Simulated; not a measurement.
# Geometry relaxation of W$_{12}$O (part 1 of 2)

System: W$_{12}$O (slab, 13 atoms in the cell).
Method: DFT PBE, scalar-relativistic, plane waves, PAW, PAW set soft_1, no spin polarisation.

The structure derives from an entry of the Crystallography Open Database. The input holds or restrains some coordinates. Forces given for the steps count only the free coordinates. Figures and captions count atoms from 1; the log counts them from 0 in places.

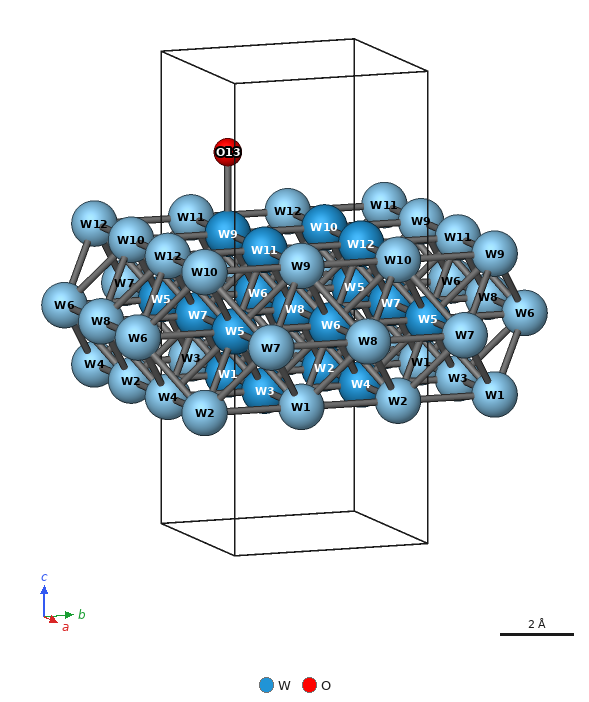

The starting structure (ball-and-stick view of the cell of the calculation, with the vacuum cut short, seen slightly off an axis; neighbours outside the cell are drawn fainter; atoms are numbered from 1 in the order of the input). An atom can appear more than once, as a periodic image. Near neighbours in the periodic cell (some may lie outside the picture): W has 8 W at 2.82 to 2.85 Å; W has 12 W at 2.82 to 2.85 Å; W has 1 O at 2.28 Å and 8 W at 2.82 to 2.85 Å; O has 1 W at 2.28 Å.

**The input**
```yaml
crystal:
  lattice:
    - [5.7094426449, 0.0, 0.0]
    - [0.0, 5.7094426449, 0.0]
    - [0.0, 0.0, 19.4446428923]
  atoms:
    - { symbol: W, position: [0.25, 0.25, 0.2057121862] }
    - { symbol: W, position: [0.25, 0.75, 0.2057121862] }
    - { symbol: W, position: [0.75, 0.25, 0.2057121862] }
    - { symbol: W, position: [0.75, 0.75, 0.2057121862] }
    - { symbol: W, position: [0.0, 0.0, 0.3071173008] }
    - { symbol: W, position: [0.0, 0.5, 0.3071173008] }
    - { symbol: W, position: [0.5, 0.0, 0.3071173008] }
    - { symbol: W, position: [0.5, 0.5, 0.3071173008] }
    - { symbol: W, position: [0.25, 0.25, 0.4085774646] }
    - { symbol: W, position: [0.25, 0.75, 0.4085774646] }
    - { symbol: W, position: [0.75, 0.25, 0.4085774646] }
    - { symbol: W, position: [0.75, 0.75, 0.4085774646] }
    - { symbol: O, position: [0.25, 0.25, 0.5258334107] }
basis:
  ecutwfc: 420
kpoints:
  mp_grid: { grid: [5, 5, 1] }
hamiltonian:
  xc: pbe
  pseudopotentials: { kind: paw, paw: { folder: soft_1 } }
scf:
  occupations: { method: gaussian, width: 0.1 }
output:
  forces: true
  eigenvalues: true
relax:
  adjacent_minimum: "off"
  f_tol: 0.025
  max_steps: 16
  constraints:
    - { sites: [0, 1, 2, 3, 4, 5, 6, 7, 8, 9, 10, 11] }
    - { sites: [12], fix: xy }
efield:
  axis: 3
  dipole_correction: true
  ramp_width: 0.04
```

Launch command:
```bash
dft run input.yaml --threads 4 --pin off --max-ram 12288MiB --backend cpu --events-out ev --progress --plain --runs-dir out
```

**The program's output**
```
Engine: dft, aarch64-unknown-linux-gnu
Pseudopotentials: kind: paw
Pseudopotential: W, paw, valence charge 14, recommended cutoff 420 eV (normal), [file]
Pseudopotential: O, paw, valence charge 6, recommended cutoff 420 eV (normal), [file]
Functional definition: PBE
  parameter kappa = 0.804
  parameter beta = 0.06672455060314922
  exchange = pbe_x(kappa = kappa, mu = beta*pi^2/3)
  correlation = pbe_c(beta = beta)
Crystal: 13 atoms, lattice volume = 633.851 Å³
Basis set: ecut = 420 eV, 12501 PW (Γ), exchange–correlation on 80×80×270 points (8 copies of the dense FFT grid, shifted against one another)
Bands: 105, of which v1, the nominal top of the filled ones, is band 87 counted from 1 (86 counted from 0)
Symmetry: 8 space group operations
Space group: P4mm (ITA 99), of the structure as read, at distance tolerance 8.6e-5 Å
k-points: 6 of 25
Non-local potential: W, projectors of the file, l = 0: 3, l = 1: 2, l = 2: 2, l = 3: 1
Non-local potential: O, projectors of the file, l = 0: 2, l = 1: 2, l = 2: 1
PAW form: soft (Blöchl's): semilocal exchange-correlation on the pseudo side does not see the compensation charge
PAW one-centre angular grid: W, 590 points (default); XC on 64 Gauss nodes
PAW one-centre angular grid: O, 110 points (default); XC on 64 Gauss nodes
Initial density: superposition of atomic densities (neutral atoms: chi_scale 0, normalization atom)
Initial wavefunctions: pseudopotential atomic-orbital guess
Functional: x = pbe(κ = 0.804, μ = 0.2195149727645171), c = pbe(β = 0.06672455060314922)
SCF iter   1: F=—  HF=-125187.901816 eV  |F-HF|=—  |Δ(HF+E_count)|=         —  Δρ=5.65e-2  dr2=8.11e1  ethr=3.10e-3  p=-0.000 e·Å  D=-7.39e-7 V/Å  ΔV_dip=0.00 eV  dr2_dipole=4.80e0  V_vac-E_F(+/−)=6.98/6.98 eV  ⟨swp⟩=10.3  Hψ=3258  notcnv=0
efield: sawtooth ramp at fractional position 0.8458 (placed from the atoms, in the widest stretch of the axis that holds none; the zero of the levels goes with the place), width 0.0400; the density the first Hamiltonian is built on has a dipole p = -0.000 e·Å; the dipole correction subtracts the counter field D = -7.39e-7 V/Å, which shifts the + side's vacuum level by +0.00 eV against the − side's; the planar-averaged density in the ramp window peaks in size at 1.1e-6 e/Å³
preconditioner: auto → LDOS  [metal: Δε(μ)=0.042 eV  Ē_g=4.710 eV  σ=0.100 eV  W_gap=0.23  n_scr=92 (ndim 8)  ℏωp=13.0 eV  f_vac=0.560  D(μ)=21.01/eV (n_scr^D=138)  β→1.0]
SCF iter   2: F=—  HF=-125178.352853 eV  |F-HF|=—  |Δ(HF+E_count)|=    9.55e0  Δρ=2.80e-2  dr2=1.15e1  ethr=3.10e-3  p=-0.266 e·Å  D=-7.58e-2 V/Å  ΔV_dip=1.47 eV  dr2_dipole=1.04e-1  V_vac-E_F(+/−)=6.13/4.66 eV  ⟨swp⟩=3.8  Hψ=1474  notcnv=0  defer=48
SCF iter   3: F=—  HF=-125177.661441 eV  |F-HF|=—  |Δ(HF+E_count)|=   6.91e-1  Δρ=1.06e-2  dr2=1.85e0  ethr=3.10e-3  p=-0.261 e·Å  D=-7.46e-2 V/Å  ΔV_dip=1.45 eV  dr2_dipole=1.21e-1  V_vac-E_F(+/−)=6.57/5.12 eV  ⟨swp⟩=3.0  Hψ=1261  notcnv=0  defer=48
SCF iter   4: F=—  HF=-125177.442024 eV  |F-HF|=—  |Δ(HF+E_count)|=   2.19e-1  Δρ=1.66e-3  dr2=2.24e-2  ethr=1.06e-3  p=-0.317 e·Å  D=-9.05e-2 V/Å  ΔV_dip=1.76 eV  dr2_dipole=9.92e-4  V_vac-E_F(+/−)=6.56/4.80 eV  ⟨swp⟩=2.7  Hψ=990  notcnv=0  defer=48
SCF iter   5: F=—  HF=-125177.442806 eV  |F-HF|=—  |Δ(HF+E_count)|=   7.82e-4  Δρ=7.68e-4  dr2=7.67e-3  ethr=1.29e-5  p=-0.331 e·Å  D=-9.44e-2 V/Å  ΔV_dip=1.84 eV  dr2_dipole=1.69e-4  V_vac-E_F(+/−)=6.55/4.72 eV  ⟨swp⟩=3.0  Hψ=1213  notcnv=0  defer=47
SCF iter   6: F=—  HF=-125177.443318 eV  |F-HF|=—  |Δ(HF+E_count)|=   5.12e-4  Δρ=2.98e-4  dr2=9.41e-4  ethr=4.41e-6  p=-0.333 e·Å  D=-9.52e-2 V/Å  ΔV_dip=1.85 eV  dr2_dipole=6.53e-7  V_vac-E_F(+/−)=6.53/4.68 eV  ⟨swp⟩=2.0  Hψ=859  notcnv=0  defer=47
SCF iter   7: F=—  HF=-125177.443310 eV  |F-HF|=—  |Δ(HF+E_count)|=   8.01e-6  Δρ=9.00e-5  dr2=1.15e-4  ethr=5.41e-7  p=-0.335 e·Å  D=-9.58e-2 V/Å  ΔV_dip=1.86 eV  dr2_dipole=6.97e-6  V_vac-E_F(+/−)=6.52/4.66 eV  ⟨swp⟩=3.0  Hψ=1198  notcnv=0  defer=47
SCF iter   8: F=-125177.443309 eV  HF=-125177.443308 eV  |F-HF|=1.38e-6  |Δ(HF+E_count)|=   2.72e-6  Δρ=2.58e-5  dr2=8.41e-6  ethr=8.98e-9  p=-0.336 e·Å  D=-9.60e-2 V/Å  ΔV_dip=1.87 eV  dr2_dipole=1.11e-6  V_vac-E_F(+/−)=6.52/4.65 eV  ⟨swp⟩=15.7  Hψ=3840  notcnv=0
SCF 1 converged in 8 iterations: F = -125177.443309 eV  dr2 = 8.41e-6
  greatest PAW one-centre occupation: 0.999 electrons in one spin orbital (limit 2), on the W atom at site 7 (counted from 0), in its partial waves of l = 0
relax step   1: F+E_penalty+E_count = -125177.44330913 eV  Δ(F+E_penalty+E_count) = +0.000e0 eV  max|allowed force component| = 5.733e0 eV/Å  Δτ_max = 0.0000 Å  (8 SCF iters, dr2 threshold 1.56e-5 eV, accepted)
Initial density: handed on by an earlier stage of this run
Initial wavefunctions: those handed on with the density
iter 1 solved again at ethr=5.74e-5 eV; its pass at ethr=3.10e-3 eV (dr2=9.99e-2 eV) is discarded
SCF iter   1: F=—  HF=-125178.609163 eV  |F-HF|=—  |Δ(HF+E_count)|=         —  Δρ=5.37e-3  dr2=1.06e-1  ethr=5.74e-5  p=-0.336 e·Å  D=-9.60e-2 V/Å  ΔV_dip=1.87 eV  dr2_dipole=4.63e-3  V_vac-E_F(+/−)=6.52/4.65 eV  ⟨swp⟩=2.2  Hψ=2099  notcnv=0  defer=45
efield: sawtooth ramp at fractional position 0.8458 (handed on by an earlier solve), width 0.0400; the density the first Hamiltonian is built on has a dipole p = -0.336 e·Å; the dipole correction subtracts the counter field D = -9.60e-2 V/Å, which shifts the + side's vacuum level by +1.87 eV against the − side's; the planar-averaged density in the ramp window peaks in size at 6.2e-6 e/Å³
preconditioner: auto → LDOS  [metal: Δε(μ)=0.012 eV  Ē_g=4.093 eV  σ=0.100 eV  W_gap=0.07  n_scr=92 (ndim 8)  ℏωp=13.0 eV  f_vac=0.572  D(μ)=21.55/eV (n_scr^D=146)  β→1.0]
SCF iter   2: F=—  HF=-125178.579702 eV  |F-HF|=—  |Δ(HF+E_count)|=   2.95e-2  Δρ=1.40e-3  dr2=1.79e-2  ethr=5.74e-5  p=-0.254 e·Å  D=-7.25e-2 V/Å  ΔV_dip=1.41 eV  dr2_dipole=3.47e-4  V_vac-E_F(+/−)=6.05/4.64 eV  ⟨swp⟩=3.0  Hψ=1222  notcnv=0  defer=45
SCF iter   3: F=—  HF=-125178.578673 eV  |F-HF|=—  |Δ(HF+E_count)|=   1.03e-3  Δρ=4.29e-4  dr2=2.30e-3  ethr=1.03e-5  p=-0.264 e·Å  D=-7.52e-2 V/Å  ΔV_dip=1.46 eV  dr2_dipole=9.49e-6  V_vac-E_F(+/−)=6.10/4.64 eV  ⟨swp⟩=3.0  Hψ=1136  notcnv=0  defer=46
SCF iter   4: F=—  HF=-125178.578190 eV  |F-HF|=—  |Δ(HF+E_count)|=   4.83e-4  Δρ=1.48e-4  dr2=2.91e-4  ethr=1.32e-6  p=-0.261 e·Å  D=-7.45e-2 V/Å  ΔV_dip=1.45 eV  dr2_dipole=4.36e-6  V_vac-E_F(+/−)=6.09/4.64 eV  ⟨swp⟩=3.0  Hψ=1263  notcnv=0  defer=46
SCF iter   5: F=-125178.578153 eV  HF=-125178.578185 eV  |F-HF|=3.16e-5  |Δ(HF+E_count)|=   4.90e-6  Δρ=6.14e-5  dr2=4.83e-5  ethr=5.75e-8  p=-0.260 e·Å  D=-7.43e-2 V/Å  ΔV_dip=1.44 eV  dr2_dipole=1.66e-7  V_vac-E_F(+/−)=6.08/4.64 eV  ⟨swp⟩=12.5  Hψ=3285  notcnv=0
SCF 2 converged in 5 iterations: F = -125178.578153 eV  dr2 = 4.83e-5
relax step   2: F+E_penalty+E_count = -125178.57815329 eV  Δ(F+E_penalty+E_count) = -1.135e0 eV  max|allowed force component| = 5.721e0 eV/Å  Δτ_max = 0.1950 Å  (5 SCF iters, dr2 threshold 1.00e-4 eV, accepted)
SCF iter   1: F=—  HF=-125179.597762 eV  |F-HF|=—  |Δ(HF+E_count)|=         —  Δρ=5.55e-3  dr2=1.40e-1  ethr=6.10e-4  p=-0.260 e·Å  D=-7.43e-2 V/Å  ΔV_dip=1.44 eV  dr2_dipole=1.65e-2  V_vac-E_F(+/−)=6.07/4.63 eV  ⟨swp⟩=4.2  Hψ=1635  notcnv=0  defer=46
efield: sawtooth ramp at fractional position 0.8458 (handed on by an earlier solve), width 0.0400; the density the first Hamiltonian is built on has a dipole p = -0.260 e·Å; the dipole correction subtracts the counter field D = -7.43e-2 V/Å, which shifts the + side's vacuum level by +1.44 eV against the − side's; the planar-averaged density in the ramp window peaks in size at 6.3e-6 e/Å³
preconditioner: auto → LDOS  [metal: Δε(μ)=0.033 eV  Ē_g=4.196 eV  σ=0.100 eV  W_gap=0.18  n_scr=92 (ndim 8)  ℏωp=13.0 eV  f_vac=0.575  D(μ)=21.16/eV (n_scr^D=138)  β→1.0]
SCF iter   2: F=—  HF=-125179.560610 eV  |F-HF|=—  |Δ(HF+E_count)|=   3.72e-2  Δρ=1.76e-3  dr2=3.38e-2  ethr=8.04e-5  p=-0.164 e·Å  D=-4.69e-2 V/Å  ΔV_dip=0.91 eV  dr2_dipole=1.37e-3  V_vac-E_F(+/−)=5.54/4.62 eV  ⟨swp⟩=3.0  Hψ=1273  notcnv=0  defer=49
SCF iter   3: F=—  HF=-125179.554588 eV  |F-HF|=—  |Δ(HF+E_count)|=   6.02e-3  Δρ=5.35e-4  dr2=3.62e-3  ethr=1.94e-5  p=-0.178 e·Å  D=-5.09e-2 V/Å  ΔV_dip=0.99 eV  dr2_dipole=6.61e-6  V_vac-E_F(+/−)=5.61/4.62 eV  ⟨swp⟩=3.0  Hψ=1140  notcnv=0  defer=49
SCF iter   4: F=—  HF=-125179.553891 eV  |F-HF|=—  |Δ(HF+E_count)|=   6.97e-4  Δρ=1.56e-4  dr2=4.13e-4  ethr=2.08e-6  p=-0.175 e·Å  D=-4.99e-2 V/Å  ΔV_dip=0.97 eV  dr2_dipole=1.23e-5  V_vac-E_F(+/−)=5.59/4.62 eV  ⟨swp⟩=3.0  Hψ=1142  notcnv=0  defer=49
SCF iter   5: F=-125179.553830 eV  HF=-125179.553885 eV  |F-HF|=5.51e-5  |Δ(HF+E_count)|=   5.41e-6  Δρ=6.93e-5  dr2=7.28e-5  ethr=5.75e-8  p=-0.173 e·Å  D=-4.95e-2 V/Å  ΔV_dip=0.96 eV  dr2_dipole=2.89e-6  V_vac-E_F(+/−)=5.58/4.62 eV  ⟨swp⟩=13.7  Hψ=3418  notcnv=0
SCF 3 converged in 5 iterations: F = -125179.553830 eV  dr2 = 7.28e-5
  greatest PAW one-centre occupation: 0.999 electrons in one spin orbital (limit 2), on the W atom at site 8 (counted from 0), in its partial waves of l = 0
relax step   3: F+E_penalty+E_count = -125179.55383001 eV  Δ(F+E_penalty+E_count) = -9.757e-1 eV  max|allowed force component| = 3.799e0 eV/Å  Δτ_max = 0.1950 Å  (5 SCF iters, dr2 threshold 1.00e-4 eV, accepted)
SCF iter   1: F=—  HF=-125179.827677 eV  |F-HF|=—  |Δ(HF+E_count)|=         —  Δρ=6.26e-3  dr2=2.24e-1  ethr=8.04e-4  p=-0.173 e·Å  D=-4.95e-2 V/Å  ΔV_dip=0.96 eV  dr2_dipole=2.59e-2  V_vac-E_F(+/−)=5.57/4.61 eV  ⟨swp⟩=4.5  Hψ=1651  notcnv=0  defer=48
efield: sawtooth ramp at fractional position 0.8458 (handed on by an earlier solve), width 0.0400; the density the first Hamiltonian is built on has a dipole p = -0.173 e·Å; the dipole correction subtracts the counter field D = -4.95e-2 V/Å, which shifts the + side's vacuum level by +0.96 eV against the − side's; the planar-averaged density in the ramp window peaks in size at 6.1e-6 e/Å³
preconditioner: auto → LDOS  [metal: Δε(μ)=0.042 eV  Ē_g=4.333 eV  σ=0.100 eV  W_gap=0.23  n_scr=92 (ndim 8)  ℏωp=13.0 eV  f_vac=0.577  D(μ)=20.85/eV (n_scr^D=138)  β→1.0]
SCF iter   2: F=—  HF=-125179.770666 eV  |F-HF|=—  |Δ(HF+E_count)|=   5.70e-2  Δρ=2.37e-3  dr2=6.76e-2  ethr=1.29e-4  p=-0.072 e·Å  D=-2.07e-2 V/Å  ΔV_dip=0.40 eV  dr2_dipole=5.87e-3  V_vac-E_F(+/−)=5.01/4.61 eV  ⟨swp⟩=3.0  Hψ=1330  notcnv=0  defer=46
SCF iter   3: F=—  HF=-125179.758853 eV  |F-HF|=—  |Δ(HF+E_count)|=   1.18e-2  Δρ=6.52e-4  dr2=5.80e-3  ethr=3.89e-5  p=-0.090 e·Å  D=-2.57e-2 V/Å  ΔV_dip=0.50 eV  dr2_dipole=4.40e-5  V_vac-E_F(+/−)=5.11/4.61 eV  ⟨swp⟩=2.7  Hψ=1051  notcnv=0  defer=46
SCF iter   4: F=—  HF=-125179.758007 eV  |F-HF|=—  |Δ(HF+E_count)|=   8.46e-4  Δρ=2.35e-4  dr2=1.23e-3  ethr=3.33e-6  p=-0.084 e·Å  D=-2.41e-2 V/Å  ΔV_dip=0.47 eV  dr2_dipole=1.11e-4  V_vac-E_F(+/−)=5.08/4.61 eV  ⟨swp⟩=3.0  Hψ=1239  notcnv=0  defer=46
SCF iter   5: F=—  HF=-125179.757959 eV  |F-HF|=—  |Δ(HF+E_count)|=   4.78e-5  Δρ=1.19e-4  dr2=2.42e-4  ethr=7.05e-7  p=-0.083 e·Å  D=-2.37e-2 V/Å  ΔV_dip=0.46 eV  dr2_dipole=3.09e-5  V_vac-E_F(+/−)=5.07/4.61 eV  ⟨swp⟩=2.0  Hψ=814  notcnv=0  defer=46
SCF iter   6: F=-125179.757934 eV  HF=-125179.757951 eV  |F-HF|=1.66e-5  |Δ(HF+E_count)|=   8.54e-6  Δρ=2.70e-5  dr2=1.78e-5  ethr=5.75e-8  p=-0.082 e·Å  D=-2.35e-2 V/Å  ΔV_dip=0.46 eV  dr2_dipole=3.94e-6  V_vac-E_F(+/−)=5.06/4.61 eV  ⟨swp⟩=13.2  Hψ=3437  notcnv=0
SCF 4 converged in 6 iterations: F = -125179.757934 eV  dr2 = 1.78e-5
relax step   4: F+E_penalty+E_count = -125179.75793404 eV  Δ(F+E_penalty+E_count) = -2.041e-1 eV  max|allowed force component| = 2.893e0 eV/Å  Δτ_max = 0.1950 Å  (6 SCF iters, dr2 threshold 1.00e-4 eV, accepted)
SCF iter   1: F=—  HF=-125179.849967 eV  |F-HF|=—  |Δ(HF+E_count)|=         —  Δρ=2.09e-3  dr2=3.44e-2  ethr=1.17e-4  p=-0.082 e·Å  D=-2.35e-2 V/Å  ΔV_dip=0.46 eV  dr2_dipole=4.04e-3  V_vac-E_F(+/−)=5.07/4.61 eV  ⟨swp⟩=3.0  Hψ=1363  notcnv=0  defer=33
efield: sawtooth ramp at fractional position 0.8458 (handed on by an earlier solve), width 0.0400; the density the first Hamiltonian is built on has a dipole p = -0.082 e·Å; the dipole correction subtracts the counter field D = -2.35e-2 V/Å, which shifts the + side's vacuum level by +0.46 eV against the − side's; the planar-averaged density in the ramp window peaks in size at 6.1e-6 e/Å³
preconditioner: auto → LDOS  [metal: Δε(μ)=0.045 eV  Ē_g=4.286 eV  σ=0.100 eV  W_gap=0.25  n_scr=92 (ndim 8)  ℏωp=13.0 eV  f_vac=0.577  D(μ)=21.95/eV (n_scr^D=170)  β→1.0]
SCF iter   2: F=—  HF=-125179.842628 eV  |F-HF|=—  |Δ(HF+E_count)|=   7.34e-3  Δρ=8.29e-4  dr2=7.27e-3  ethr=1.98e-5  p=-0.110 e·Å  D=-3.14e-2 V/Å  ΔV_dip=0.61 eV  dr2_dipole=1.36e-4  V_vac-E_F(+/−)=5.22/4.61 eV  ⟨swp⟩=3.0  Hψ=1270  notcnv=0  defer=34
SCF iter   3: F=—  HF=-125179.841297 eV  |F-HF|=—  |Δ(HF+E_count)|=   1.33e-3  Δρ=2.61e-4  dr2=7.62e-4  ethr=4.18e-6  p=-0.107 e·Å  D=-3.07e-2 V/Å  ΔV_dip=0.60 eV  dr2_dipole=3.41e-6  V_vac-E_F(+/−)=5.21/4.61 eV  ⟨swp⟩=2.7  Hψ=1050  notcnv=0  defer=34
SCF iter   4: F=—  HF=-125179.841178 eV  |F-HF|=—  |Δ(HF+E_count)|=   1.19e-4  Δρ=7.64e-5  dr2=1.11e-4  ethr=4.38e-7  p=-0.109 e·Å  D=-3.11e-2 V/Å  ΔV_dip=0.60 eV  dr2_dipole=2.79e-6  V_vac-E_F(+/−)=5.21/4.61 eV  ⟨swp⟩=3.0  Hψ=1273  notcnv=0  defer=34
SCF iter   5: F=-125179.841173 eV  HF=-125179.841186 eV  |F-HF|=1.26e-5  |Δ(HF+E_count)|=   7.91e-6  Δρ=3.10e-5  dr2=1.80e-5  ethr=5.75e-8  p=-0.109 e·Å  D=-3.12e-2 V/Å  ΔV_dip=0.61 eV  dr2_dipole=1.94e-6  V_vac-E_F(+/−)=5.22/4.61 eV  ⟨swp⟩=11.5  Hψ=2982  notcnv=0
SCF 5 converged in 5 iterations: F = -125179.841173 eV  dr2 = 1.80e-5
relax step   5: F+E_penalty+E_count = -125179.84117320 eV  Δ(F+E_penalty+E_count) = -8.324e-2 eV  max|allowed force component| = 8.079e-2 eV/Å  Δτ_max = 0.0588 Å  (5 SCF iters, dr2 threshold 1.00e-4 eV, accepted)
SCF iter   1: F=—  HF=-125179.841393 eV  |F-HF|=—  |Δ(HF+E_count)|=         —  Δρ=7.23e-5  dr2=4.16e-5  ethr=2.31e-7  p=-0.109 e·Å  D=-3.12e-2 V/Å  ΔV_dip=0.61 eV  dr2_dipole=2.77e-7  V_vac-E_F(+/−)=5.22/4.61 eV  ⟨swp⟩=2.3  Hψ=1226  notcnv=0
efield: sawtooth ramp at fractional position 0.8458 (handed on by an earlier solve), width 0.0400; the density the first Hamiltonian is built on has a dipole p = -0.109 e·Å; the dipole correction subtracts the counter field D = -3.12e-2 V/Å, which shifts the + side's vacuum level by +0.61 eV against the − side's; the planar-averaged density in the ramp window peaks in size at 6.2e-6 e/Å³
preconditioner: auto → LDOS  [metal: Δε(μ)=0.047 eV  Ē_g=4.282 eV  σ=0.100 eV  W_gap=0.25  n_scr=92 (ndim 8)  ℏωp=13.0 eV  f_vac=0.577  D(μ)=21.66/eV (n_scr^D=170)  β→1.0]
SCF iter   2: F=—  HF=-125179.841269 eV  |F-HF|=—  |Δ(HF+E_count)|=   1.24e-4  Δρ=2.60e-5  dr2=9.59e-6  ethr=2.39e-8  p=-0.110 e·Å  D=-3.15e-2 V/Å  ΔV_dip=0.61 eV  dr2_dipole=6.67e-7  V_vac-E_F(+/−)=5.22/4.61 eV  ⟨swp⟩=3.0  Hψ=1228  notcnv=0
SCF iter   3: F=—  HF=-125179.841270 eV  |F-HF|=—  |Δ(HF+E_count)|=   7.18e-7  Δρ=1.10e-5  dr2=2.09e-6  ethr=5.51e-9  p=-0.110 e·Å  D=-3.15e-2 V/Å  ΔV_dip=0.61 eV  dr2_dipole=9.22e-8  V_vac-E_F(+/−)=5.22/4.61 eV  ⟨swp⟩=2.3  Hψ=991  notcnv=0
SCF iter   4: F=—  HF=-125179.841270 eV  |F-HF|=—  |Δ(HF+E_count)|=   4.38e-7  Δρ=5.29e-6  dr2=3.42e-7  ethr=1.20e-9  p=-0.111 e·Å  D=-3.15e-2 V/Å  ΔV_dip=0.61 eV  dr2_dipole=6.35e-9  V_vac-E_F(+/−)=5.22/4.61 eV  ⟨swp⟩=3.0  Hψ=1189  notcnv=0
SCF iter   5: F=-125179.841270 eV  HF=-125179.841270 eV  |F-HF|=2.15e-8  |Δ(HF+E_count)|=   5.93e-8  Δρ=2.14e-6  dr2=6.76e-8  ethr=5.75e-11  p=-0.111 e·Å  D=-3.16e-2 V/Å  ΔV_dip=0.61 eV  dr2_dipole=2.95e-9  V_vac-E_F(+/−)=5.22/4.61 eV  ⟨swp⟩=8.7  Hψ=2747  notcnv=0
SCF 6 converged in 5 iterations: F = -125179.841270 eV  dr2 = 6.76e-8
relax step   6: F+E_penalty+E_count = -125179.84127037 eV  Δ(F+E_penalty+E_count) = -9.717e-5 eV  max|allowed force component| = 1.710e-4 eV/Å  Δτ_max = 0.0020 Å  (5 SCF iters, accepted)
```

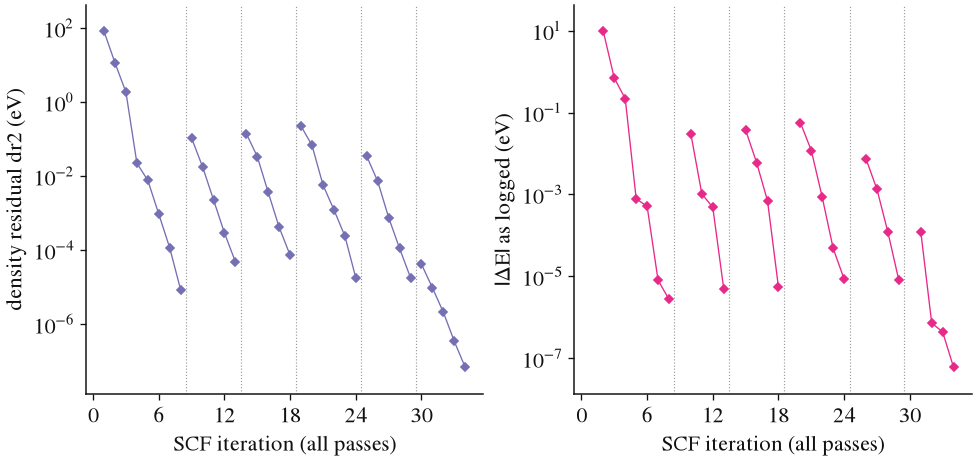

Convergence of the self-consistent field: density residual dr2 and size of the energy change against the SCF iteration. The dotted lines part the SCF passes of the relaxation: geometry steps, rejected trials and re-solves on a re-selected basis. The 6 passes take 5 to 8 iterations each, 34 in all.

Cost: a run of the PBE relaxation behind this (13 atoms in its input) needed 58 s of wall time on 4 threads of Intel Xeon Platinum 8259CL (Skylake/Cascade Lake), with a peak memory of 1.7 GiB. The host was shared with other jobs. The program was a development build.
